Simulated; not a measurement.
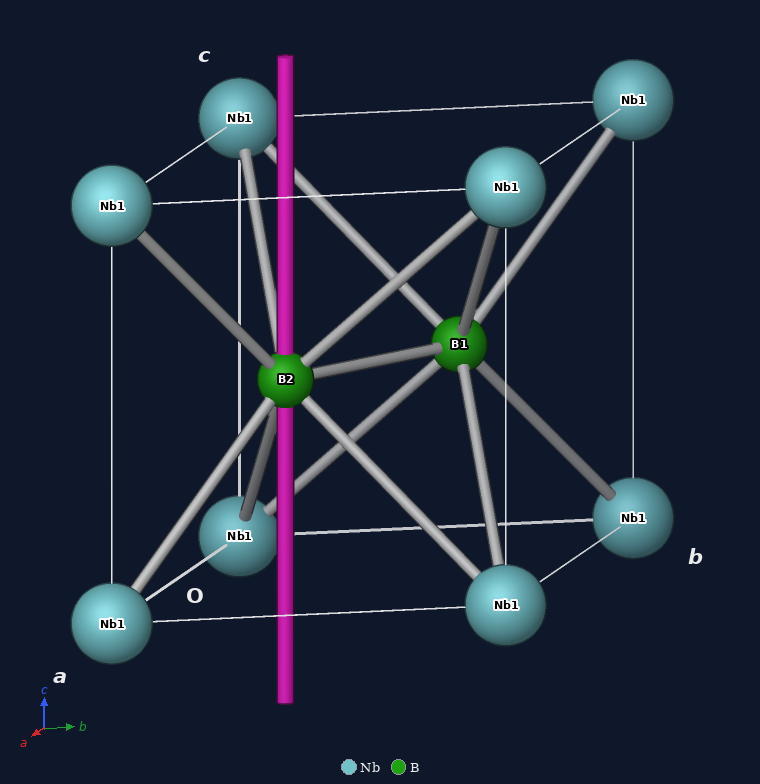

For NbB2, the geometry relaxed with DFT PBE+D3(BJ), scalar-relativistic, plane waves, PAW: the coloured rod is the axis of a symmetry operation of the crystal. All values are computed from the atomic coordinates in the standard setting (tolerance 0.002 Å).

a = 3.083 Å, b = 3.083 Å, c = 3.292 Å, α = 90.00°, β = 90.00°, γ = 120.00°.

```tsv
atom	x	y	z
Nb1	0.0000	0.0000	0.0000
B1	0.3333	0.6667	0.5000
B2	0.6667	0.3333	0.5000
```

Take the operation x, y, z → −y+1, x−y, z.

What kind of operation is it, and where does it lie?

Answer. It is a 3-fold rotation, about the line along [0 0 1] through (2/3, 1/3, 1/2).

Onto which atom does it carry each atom (up to whole multiples of a, b and c)?

Answer. Nb1 → Nb1, B1 → B1, B2 → B2.

What is the crystal's space group?

Answer. P6/mmm, No. 191.

Run time: the PBE+D3(BJ) cell relaxation behind this (3 atoms in its input) took 21 s (wall time) on one thread of Arm Neoverse V2, with a peak memory of 0.4 GiB. The host was shared with other jobs. The program was a development build.
